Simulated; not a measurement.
System: CdS (Greenockite, P6_3mc), space group P6_3mc.

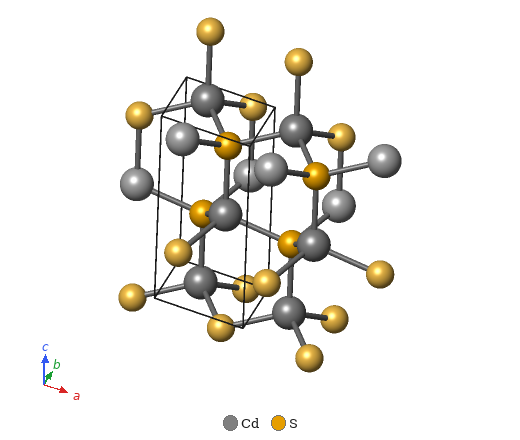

The structure (cadmium grey, sulfur orange). 2×1×1 cells are drawn. Some periodic images of atoms are drawn too.

The structure is hexagonal, space group P6_3mc (No. 186). The conventional cell has a = 4.165 Å, b = 4.165 Å, c = 6.767 Å, α = 90.00°, β = 90.00°, γ = 120.00°. Cd has 4 S at 2.54 to 2.55 Å nearest. S has 4 Cd at 2.54 to 2.55 Å nearest. Farther neighbours and most contacts between anions are not listed.

```
Cd S
1.0
     4.16461    0.00000    0.00000
    -2.08231    3.60666    0.00000
     0.00000    0.00000    6.76726
Cd S
2 2
Direct
  0.33333 0.66667 0.99903
  0.66667 0.33333 0.49903
  0.33333 0.66667 0.37597
  0.66667 0.33333 0.87597
```

Computed with an electronic-structure code: DFT r2SCAN, scalar-relativistic, plane waves, PAW; PAW set soft_1. Settings: cutoff 500 eV, 9×9×4 k-mesh, fixed occupations, PAW set soft 1. With the field response the log warns that the k mesh is coarse for the force constants too, so the frequencies may not be converged.

The database entry behind the starting cell differs from later determinations by our own check (about 0.35 % long), so it need not match the best structure at ambient conditions.

Q: Predict the Born charge (rows field, columns displacement).

Neutrality makes the Born charges add up to zero. The most electronegative element, S, alone carries negative charge. Symmetry leaves 2 kinds of site among the 4 atoms, and equivalent atoms share their principal values. Mean Born charge (rows field, columns displacement): Cd1 2.17, S3 -2.17 e.

Born charge (rows field, columns displacement) (e), principal values of the symmetric part by kind of site:

| atom | atoms with these values | low | middle | high | mean |
| --- | --- | --- | --- | --- | --- |
| Cd1 | 2 | 2.15 | 2.15 | 2.23 | 2.17 |
| S3 | 2 | -2.23 | -2.15 | -2.15 | -2.17 |

In full for Cd1:

```
2.15 0.00 0.00
0.00 2.15 0.00
0.00 0.00 2.23
```

Measured cost: 6 min on 4 threads of Arm Neoverse V1, shared host (DFPT phonons, r2SCAN, CdS, 4 atoms, k-mesh 9×9×4, cutoff 500 eV).

[Logs are printed without paths, hosts, clocks, repeated set-up lines and the standing remarks that a program may print on its own settings, such as how far it seeks lower states.]

[Hosts, paths, dates, database ids (printed as entryN), source tags and the programs' standing remarks are cut or masked in the printed files.]
